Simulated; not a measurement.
Run report: Nb₂O₂, single-point calculation

Nb₂O₂, computed with RKS r2SCAN-D4/def2-TZVPD.

The geometry comes from this level: PBE0-D4/def2-TZVP.

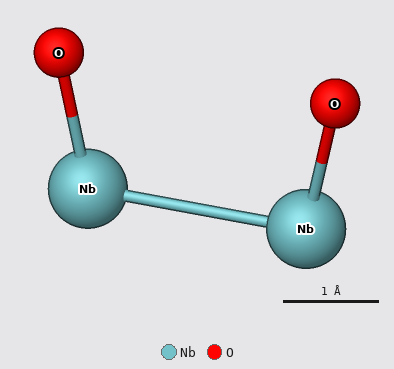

The input geometry (ball-and-stick view, seen at a tilt). Sticks mark near contacts. Bond lengths as drawn: Nb–Nb 2.43 Å and Nb–O 1.67 Å.

Summary

```tsv
quantity	value
outcome	converged
total energy	−7196.1813 eV
mean-field energy	−7196.1512 eV
dispersion energy	−0.0301 eV
SCF solution under orbital rotations	stable
HOMO	−4.48 eV
LUMO	−3.07 eV
hardware	4 threads of Arm Neoverse V2, 23 GiB of memory available, shared host
wall time	3.1 s (CPU time 11 s)
peak memory	0.23 GiB
```

Input
```yaml
crystal:
  periodic: [false, false, false]
  atoms:
    - {symbol: Nb, position_ang: [0.265285, 1.033447, 1.001982]}
    - {symbol: Nb, position_ang: [-0.937533, -1.010718, 0.491895]}
    - {symbol: O, position_ang: [1.096979, 1.283196, -0.424238]}
    - {symbol: O, position_ang: [-0.424741, -1.305925, -1.069639]}
basis:
  gaussian: {orbitals: def2-TZVPD, initial_orbitals: start.molden}
hamiltonian: {xc: r2scan, dispersion: d4}
scf: {omitted_lower_state_checks: [starts]}
output: {orbitals: {seedname: orbitals}}
```

Launch command:
```bash
dft run in.yaml --threads 4 --pin off --events-out ev --progress --plain --max-ram 3916MiB
```

The program's output
```
Functional definition: r2SCAN
  name "r2SCAN"
  cite "Furness, Kaplan, Ning, Perdew & Sun, J. Phys. Chem. Lett. 11, 8208 (2020) doi:10.1021/acs.jpclett.0c02405"
  cite "Furness, Kaplan, Ning, Perdew & Sun, J. Phys. Chem. Lett. 11, 9248 (2020) doi:10.1021/acs.jpclett.0c03077"
  parent r2scan
  parameter k0 = 0.174
  parameter k1 = 0.065
  parameter a1 = 4.9479
  exchange = r2scan_x(k0 = k0, k1 = k1, a1 = a1)
  correlation = r2scan_c
these checks for a lower state are left out or cut short: starts
1004 factors; their error is unknown
mean field evaluation 1: about -7196.0667 eV, gradient 5.7e0 eV
mean field evaluation 2: about -7196.1581 eV, gradient 1.1e-1 eV
mean field evaluation 4: about -7196.1512 eV, gradient 7.6e-4 eV
mean field -7196.15115522 eV, -264.4536772281 hartree, gradient 2.2e-5 eV, S^2 0.000000; 0 other end points of the search recorded, 0 dependent functions left out
reference -7196.15117216 eV, -264.4536778505 hartree; 21, 21 occupied and 139, 139 virtual orbitals, 1004 factors
Total energy: -7196.18125337 eV, -264.4547833144 hartree
Checks for a lower state left out: starts
```

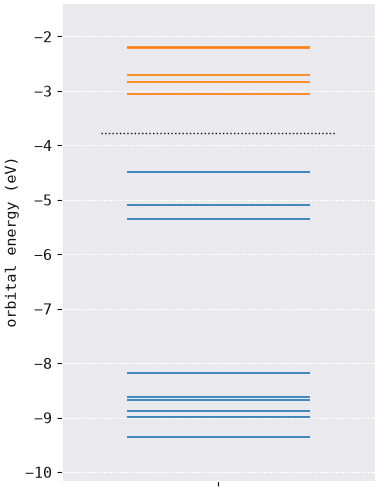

Orbital energies near the frontier; the dotted line parts filled from empty levels, and levels within 0.02 eV of each other stand side by side. Highest filled −4.48 eV, lowest empty −3.07 eV, 1.41 eV apart.
